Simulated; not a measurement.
# AlN: what Al Kα photoemission sees of the valence band

AlN in the hexagonal space group P6₃mc; a = 3.113 Å and c = 4.981 Å. A PBE calculation by the program (a plane-wave cutoff of 420 eV and 12 × 12 × 6 k-points); the density of states was taken on 18 × 18 × 10 k-points. Each shell's density of states is weighted with its atomic cross section and broadened (Gaussian of 0.35 eV, Lorentzian of 0.1 eV growing by 0.05 eV per eV of depth).

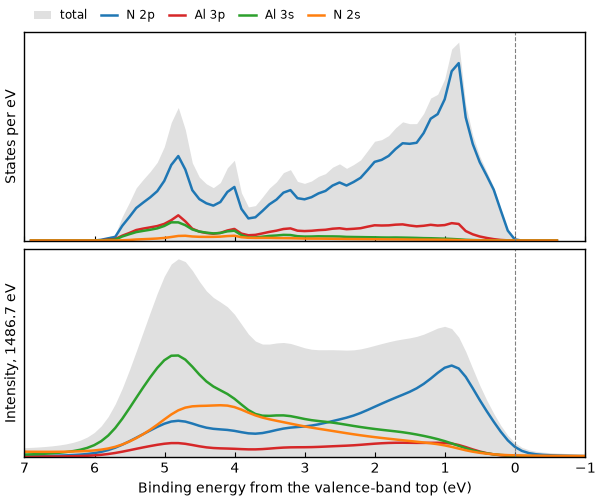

Of the filled states in the plot 77 % are N 2p, but they give 35 % of the intensity that these states yield at 1486.7 eV, since their cross section per electron is small. In the plot the spectrum peaks at 1.0 eV (N 2p, 68 %) and 4.8 eV (Al 3s, 51 %). Another strong line lies outside the plot: N 2s at 12.8 eV.

Kohn–Sham levels stand in for ionisation energies here, which is an approximation.

Measured cost: 3.6 s on 4 threads of Arm Neoverse V2, shared host (SCF and DOS, PBE, AlN, 4 atoms, k-mesh 12×12×6, cutoff 420 eV, dense mesh 18×18×10).
